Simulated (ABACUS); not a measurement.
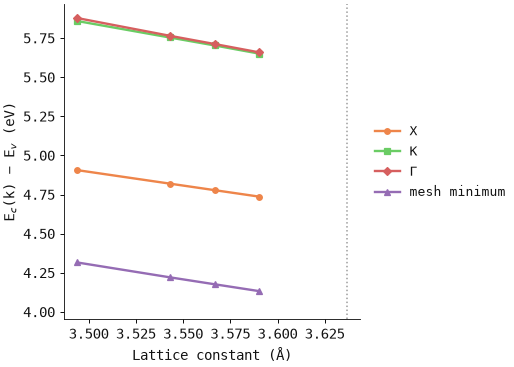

Lowest conduction level at each named k point, counted from the valence-band top at Γ, and the lowest one over the whole k mesh (the mesh minimum, which lies off these points). One run is left out (dotted line).

System: diamond-type C, space group Fd-3m, 2 atoms in the primitive cell. The cell is scaled uniformly. Level of theory: TM, SG15 ONCV 1.2 PBE, no spin polarisation, no spin-orbit coupling, 8×8×8 k mesh, 1293 eV cutoff, Fermi-Dirac smearing of 0.05 eV; code ABACUS 3.10.1.

| cell | X (eV) | K (eV) | Γ (eV) | mesh minimum (eV) |
| --- | --- | --- | --- | --- |
| a = 3.494 Å | 4.91 | 5.86 | 5.88 | 4.32 |
| a = 3.543 Å | 4.82 | 5.75 | 5.77 | 4.22 |
| a = 3.567 Å | 4.78 | 5.70 | 5.71 | 4.18 |
| a = 3.590 Å | 4.74 | 5.65 | 5.66 | 4.13 |

### What does the missing run, at a = 3.637 Å, give?

Fits through the other points against the logarithm of the volume give 4.66 eV at X, 5.55 eV at K, 5.56 eV at Γ and 4.05 eV at the mesh minimum (straight lines). The run itself gives 4.65, 5.54, 5.55 and 4.04 eV, within 0.01 eV of the estimates.

### What are the deformation potentials dE/d ln V?

Straight lines against ln V have slopes of −2.1 eV at X, −2.6 eV at K, −2.7 eV at Γ and −2.3 eV at the mesh minimum.

The potentials were made for another functional. Diamond is metastable; the stable form of carbon is graphite.

Wall times with 2 atoms in the input: TM equation of state (4 runs), 2.3 to 3.5 s each; TM band structure, 4.7 s. They ran on 4 MPI ranks of Intel Xeon 6975P-C (Granite Rapids). This isn't a like-for-like benchmark. The hosts were shared, so the times are rough.
